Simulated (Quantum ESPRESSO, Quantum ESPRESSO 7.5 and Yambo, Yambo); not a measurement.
## CdF2 (Fm-3m): Bethe-Salpeter spectra with Yambo

How far does the k mesh set the exciton binding of CdF2 (Fm-3m)?

Program: Quantum ESPRESSO 7.5 and Yambo 5.3.0. Level of theory: PBE and many-body steps on it, plane waves. Results are calculated unless marked as measured.

### Step 1. The structure

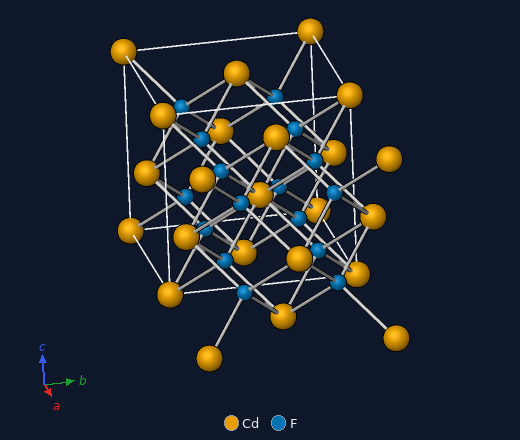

The starting structure, seen slightly off an axis (cadmium orange, fluorine blue). 2×1×1 cells are drawn. This picture shows the conventional cell, with its axes. Some periodic images of atoms are drawn too.

Coordinates:

```cif
data_structure
_symmetry_space_group_name_H-M 'Fm-3m'
_symmetry_Int_Tables_number 225
_cell_length_a 5.3880
_cell_length_b 5.3880
_cell_length_c 5.3880
_cell_angle_alpha 90.000
_cell_angle_beta 90.000
_cell_angle_gamma 90.000
_cell_volume 156.42
loop_
_atom_site_label
_atom_site_type_symbol
_atom_site_symmetry_multiplicity
_atom_site_Wyckoff_symbol
_atom_site_fract_x
_atom_site_fract_y
_atom_site_fract_z
_atom_site_occupancy
Cd1 Cd 4 a 0.00000 0.00000 0.00000 1
F1 F 8 c 0.25000 0.75000 0.75000 1
```

The cell and positions come from the Crystallography Open Database and are kept as given unless a step says otherwise.

### Step 2. Empty states on the mesh, 4×4×4 mesh, 105 bands

This step: Quantum ESPRESSO 7.5; DFT, PBE, plane waves, norm-conserving pseudopotentials.

The sums over transitions need many empty states on a uniform mesh; this step solves for them.

File pw.in:

```
&control
  calculation = 'nscf'
  prefix = 'x'
  outdir = 'o'
  pseudo_dir = 'pseudo'
/
&system
  ibrav = 0
  nat = 3
  ntyp = 2
  ecutwfc = 94.0
  nbnd = 105
  force_symmorphic = .true.
/
&electrons
  conv_thr = 1e-9
  electron_maxstep = 80
  diago_full_acc = .true.
  diago_thr_init = 5e-6
/
ATOMIC_SPECIES
  Cd 112.41 Cd.upf
  F 18.998 F.upf
CELL_PARAMETERS angstrom
  0.0000000000 2.6940000000 2.6940000000
  2.6940000000 -0.0000000000 2.6940000000
  2.6940000000 2.6940000000 -0.0000000000
ATOMIC_POSITIONS crystal
  Cd 0.0000000000 0.0000000000 0.0000000000
  F 0.2500000000 0.2500000000 0.2500000000
  F 0.7500000000 0.7500000000 0.7500000000
K_POINTS automatic
  4 4 4 0 0 0
```

On the command line:

```
$ OMP_NUM_THREADS=1 mpirun -n 4 pw.x -nk 4 -in pw.in > pw.out
```

Output:

```text
Program PWSCF v.7.5 starts

     This program is part of the open-source Quantum ESPRESSO suite
     for quantum simulation of materials; please cite
         "P. Giannozzi et al., J. Phys.:Condens. Matter 21 395502 (2009);
         "P. Giannozzi et al., J. Phys.:Condens. Matter 29 465901 (2017);
         "P. Giannozzi et al., J. Chem. Phys. 152 154105 (2020);
     in publications or presentations arising from this work. More details at

     Atomic positions and unit cell read from directory:
     o/x.save/

     Message from routine setup:
[...]
102.6465

          k =-0.3536-0.3536 0.3536 (  4092 PWs)   bands (ev):

[...]
89.2980  89.2980  92.8034  92.8898  93.9928  95.8825  95.8825  97.1290
    97.1290  98.6895  99.1573  99.1574  99.6998 100.5123 100.5123 102.6182
   103.1940

          k = 0.3536 0.0000 0.0000 (  4064 PWs)   bands (ev):

     [... further k-points ...]

     highest occupied, lowest unoccupied level (ev):     6.5299    9.6539

     XML data file, pseudopotentials, collected wavefunctions

=------------------------------------------------------------------------------=
   JOB DONE.
=------------------------------------------------------------------------------=
```

It took 7.5 s on 4 MPI ranks of Arm Neoverse V2, shared host; peak memory 0.35 GiB.

Numbers from this step:

| Property | Result |
| --- | --- |
| gap | 3.124 eV |
| k of the valence top | 0.25, -0.5, -0.25 |
| k of the conduction bottom | 0, 0, 0 |
| least direct gap | 3.619 eV |
| k points computed | 8 |
| lowest point of the top converged band, above the valence top | 93.6212 eV |

On this mesh the gap is 3.124 eV.

The density comes from a self-consistent run that is not shown.

### Step 3. Conversion and set-up

This step: Yambo 5.3.0; conversion and set-up on PBE, plane waves, norm-conserving pseudopotentials.

The states are converted to the many-body program's format and the q mesh is built.

On the command line:

```
$ (cd o/x.save; p2y > p2y.log; mv SAVE ../..); yambo > setup.log
```

Output:

```text
 Yambo, version 5.3.0

 [02] CORE Variables Setup
 =========================

  [02.01] Unit cells
  ==================

  Cell kind             :  FCC
  Atoms in the cell     :  Cd  F
  number of Cd atoms    :  1
  number of F  atoms    :  2

  List of atomic masses
  Mass of Cd    :  112.4100
  Mass of F     :  18.99800

  List of atomic coordinates    : [cc]
  Cd1       :  0.000000  0.000000  0.000000  order 1
  F1       :  2.545461  2.545461  2.545461  order 2
  F2       :  7.636383  7.636383  7.636383  order 3

  Alat factors          :  5.090922  5.090922  5.090922 [a.u.]
[...]
==========================================

 IBZ Q-points                                      :   8
 BZ  Q-points                                      :   64

 K/Q-points units:
 rlu = crystal or reduced units; cc = cartesian coordinates; iku = interal k-units

 Q [1]          [rlu]:  0.000000  0.000000  0.000000
 Q [2]          [rlu]: -0.36046E-16 -0.36046E-16  0.25000
 Q [3]          [rlu]:  0.72092E-16  0.72092E-16 -0.50000
[...]
Q [7]          [rlu]:  0.13177E-16 -0.50000     -0.50000
 Q [8]          [rlu]:  0.250000 -0.500000 -0.250000

  [03.01] X indexes
  =================

   [03.01.01] Sigma indexes
   ========================

 [06] Game Over & Game summary
```

Hardware: 1 MPI rank.

### Step 4. Screening and self-energy, 4×4×4 mesh, 105 bands, screening to 163.3 eV

G0W0 replaces the xc potential by the self-energy, built once from these orbitals. Only a window of levels is corrected, while the sums run over the empty bands that the input names.

This step: G0W0 on PBE, plane waves, norm-conserving pseudopotentials.

File gw1.in:

```
HF_and_locXC
gw0
dyson
ppa
em1d
rim_cut
RandQpts= 1000000
RandGvec= 1 RL
EXXRLvcs= 94 Ry
VXCRLvcs= 376 Ry
Chimod= "HARTREE"
% BndsRnXp
 1 | 105 |
%
NGsBlkXp= 12 Ry
% LongDrXp
 1 | 1 | 1 |
%
% GbndRnge
 1 | 105 |
%
DysSolver= "n"
ExtendOut
PPAPntXp= 27.21138 eV
% QPkrange
 8 | 8 | 16 | 19 |
 1 | 1 | 16 | 19 |
%
```

On the command line:

```
$ OMP_NUM_THREADS=1 mpirun -n 4 yambo -F gw1.in -J gw1 -C gw1 > gw1.log
```

Output:

```text
 Yambo, version 5.3.0

 [02] CORE Variables Setup
 =========================

  [... cell, symmetries and grids as in the set-up ...]

  [02.05] Energies & Occupations
  ==============================

  [X] === General ===
  [X] Electronic Temperature                        :  0.000000  0.000000 [eV K]
  [X] Bosonic    Temperature                        :  0.000000  0.000000 [eV K]
  [X] Finite Temperature mode                       : no
  [X] El. density                                   :  0.86947E+24 [cm-3]
[...]
QP @ state[ 1 ] b range                          :  16  19
   QP @ state[ 2 ] K range                          :   8   8
   QP @ state[ 2 ] b range                          :  16  19
   GF energies kind                                 : Perdew, Burke & Ernzerhof(X)+Perdew, Burke & Ernzerhof(C)
   GF WF`s kind                                     : Perdew, Burke & Ernzerhof(X)+Perdew, Burke & Ernzerhof(C)
   Xs energies kind                                 : Perdew, Burke & Ernzerhof(X)+Perdew, Burke & Ernzerhof(C)
   Xs WF`s kind                                     : Perdew, Burke & Ernzerhof(X)+Perdew, Burke & Ernzerhof(C)

 [11] Game Over & Game summary
```

This step gave:

```
G0W0 gap on the points computed              : 5.313 eV
starting gap on the mesh                     : 3.124 eV
k of the valence top                         : 0.25, -0.5, -0.25
k of the conduction bottom                   : 0, 0, 0
least direct G0W0 gap on the computed points : 6.069 eV
```

The gap on the mesh goes from 3.12 eV to 5.31 eV, a correction of +2.19 eV.

The gap opens by 2.189 eV; the next steps shift the empty bands rigidly by 2.450 eV, the correction at the start's least direct gap. The exciton steps add spin-orbit coupling, which this shift does not hold.

### Step 5. Empty states on the mesh, 4×4×4 mesh, 52 bands

This step: Quantum ESPRESSO 7.5; DFT, PBE with spin-orbit coupling, plane waves, norm-conserving pseudopotentials.

pw.in, as its differences from that of step 2:

```diff
@@ -11,4 +11,6 @@
   ecutwfc = 94.0
-  nbnd = 105
+  nbnd = 52
   force_symmorphic = .true.
+  noncolin = .true.
+  lspinorb = .true.
 /
```

On the command line:

```
$ OMP_NUM_THREADS=1 mpirun -n 4 pw.x -nk 4 -in pw.in > pw.out
```

Output:

```text
[banner, memory and clock lines left out]
Program PWSCF v.7.5 starts

     Atomic positions and unit cell read from directory:
     o/x.save/

     Message from routine setup:
     using ibrav=0 with symmetry is DISCOURAGED, use correct ibrav instead

     G-vector sticks info

     bravais-lattice index     =            0
     lattice parameter (alat)  =       7.1997  a.u.
     unit-cell volume          =     263.8878 (a.u.)^3
     number of atoms/cell      =            3
     number of atomic types    =            2
     number of electrons       =        34.00
[...]
29.9597  29.9597  29.9597  29.9598

          k = 0.1768 0.1768-0.1768 (  4050 PWs)   bands (ev):

[...]
28.7423  28.7425  29.9083  29.9119

          k =-0.3536-0.3536 0.3536 (  4092 PWs)   bands (ev):

[...]
6.2114   6.2114  13.7434  13.7434  15.7090  15.7090  20.8129  20.8129
    21.2967  21.2967  24.7526  24.7526  24.7653  24.7653  25.2503  25.2503
    27.7103  27.7103  29.8870  29.8875

          k = 0.3536 0.0000 0.0000 (  4064 PWs)   bands (ev):

     [... further k-points ...]

     highest occupied, lowest unoccupied level (ev):     6.5417    9.6622

     XML data file, pseudopotentials, collected wavefunctions
```

The job ended after 6 s (4 MPI ranks; peak memory 0.39 GiB; 24 s of CPU time).

This step gave:

| Item | Value |
| --- | --- |
| gap | 3.120 eV |
| k of the valence top | 0.25, -0.5, -0.25 |
| k of the conduction bottom | 0, 0, 0 |
| least direct gap | 3.535 eV |
| k points computed | 8 |
| lowest point of the top converged band, above the valence top | 22.43 eV |

On this mesh the gap is 3.120 eV.

The density comes from a self-consistent run that is not shown, made with spin-orbit coupling and fully relativistic files.

### Step 6. Conversion and set-up

This step: Yambo 5.3.0; conversion and set-up on PBE with spin-orbit coupling, plane waves, norm-conserving pseudopotentials.

On the command line:

```
$ (cd o/x.save; p2y > p2y.log; mv SAVE ../..); yambo > setup.log
```

Output:

```text
 Yambo, version 5.3.0

 [02] CORE Variables Setup
 =========================

  [02.01] Unit cells
  ==================

  Cell kind             :  FCC
  Atoms in the cell     :  Cd  F
  number of Cd atoms    :  1
  number of F  atoms    :  2

  List of atomic masses
  Mass of Cd    :  112.4100
  Mass of F     :  18.99800

  List of atomic coordinates    : [cc]
  Cd1       :  0.000000  0.000000  0.000000  order 1
  F1       :  2.545461  2.545461  2.545461  order 2
  F2       :  7.636383  7.636383  7.636383  order 3

  Alat factors          :  5.090922  5.090922  5.090922 [a.u.]
[...]
==========================================

 IBZ Q-points                                      :   8
 BZ  Q-points                                      :   64

 K/Q-points units:
 rlu = crystal or reduced units; cc = cartesian coordinates; iku = interal k-units

 Q [1]          [rlu]:  0.000000  0.000000  0.000000
 Q [2]          [rlu]: -0.36046E-16 -0.36046E-16  0.25000
 Q [3]          [rlu]:  0.72092E-16  0.72092E-16 -0.50000
[...]
Q [7]          [rlu]:  0.13177E-16 -0.50000     -0.50000
 Q [8]          [rlu]:  0.250000 -0.500000 -0.250000

  [03.01] X indexes
  =================

   [03.01.01] Sigma indexes
   ========================

 [06] Game Over & Game summary
```

(Continued in part 2 of 3.)

[Paths, hosts, dates, memory and timing lines, banners, echoed tables and standing remarks are left out of the program output.]

[Logs are printed without paths, hosts, clocks, repeated set-up lines and the standing remarks that a program may print on its own settings, such as how far it seeks lower states.]

[Runs of the session that timed out or met a known fault of the program may be left out.]

[Hosts, paths, dates, database ids (printed as entryN), source tags and the programs' standing remarks are cut or masked in the printed files.]
